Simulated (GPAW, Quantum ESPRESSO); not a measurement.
Two runs for the O K edge of atom 3 in Bi2O3 (P-3m1). Run A: Quantum ESPRESSO XSpectra, LDA, full core hole (charged cell), 15-atom cell with 6.7 Å between holes, 4×4×4 k points, dipole transitions, Lorentzian half width 0.4 eV, without spin-orbit coupling. Run B differs in one choice.

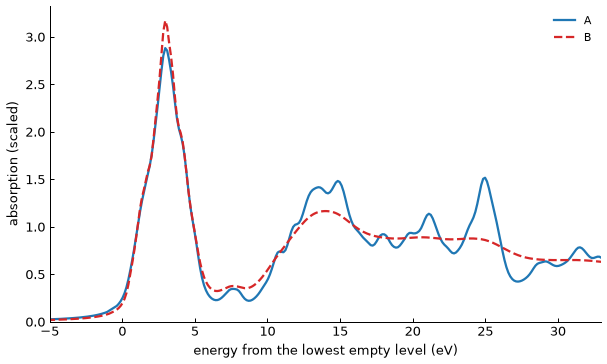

Energy from the lowest empty level; intensity scaled to a mean of 1 over the first 20 eV.

**Question.** What was changed?
a) the size of the supercell
b) the k mesh of the spectrum
c) the k mesh of the field
d) the broadening

(d): run B changes the broadening from Lorentzian half width 0.4 eV to Lorentzian half width 0.3 eV up to 4 eV, rising linearly to 2.5 eV at 25 eV. Against the first run the r.m.s. difference is 11 %. The highest intensity below 16 eV goes from 3.0 eV (2.88) to 3.0 eV (3.17). Other settings could leave a like mark; this is the one that was changed.

Wall times in the study that this comes from, which may hold more runs than are used here (LDA, Bi2O3, cutoff 50 Ry), on shared hosts:

| program | run | atoms | k-mesh | core hole | hardware | wall time |
| --- | --- | --- | --- | --- | --- | --- |
| Quantum ESPRESSO's pw.x | SCF | 5 | 8×8×5 | – | 4 MPI ranks of Arm Neoverse V2 | 25 s |
| Quantum ESPRESSO's pw.x | SCF | 15 | 4×4×4 | FCH | 4 MPI ranks of Arm Neoverse V2 | 2 min |
| Quantum ESPRESSO's xspectra.x | absorption spectrum | 15 | 4×4×4 | FCH | 4 MPI ranks of Arm Neoverse V2 | 2.5 min |
| Quantum ESPRESSO's xspectra.x | a stored spectrum broadened anew | 15 | 4×4×4 | FCH | 1 thread of Arm Neoverse V2 | 2.2 s |

Each time is that of one step. Some steps read the files of earlier runs, which need not all be listed here.

[Hosts, paths, dates, database ids (printed as entryN), source tags and the programs' standing remarks are cut or masked in the printed files.]

[Lists of maxima count a maximum above −3 eV only where it reaches 4 % of the highest in the window and stands out from its surroundings by 2 % of it (1.5 % where it reaches 55 %); shoulders and weaker maxima are passed over, and of the rest the first, up to two pre-edge ones and the few strongest are named.]

[This study's Quantum ESPRESSO runs used version 7.5.]
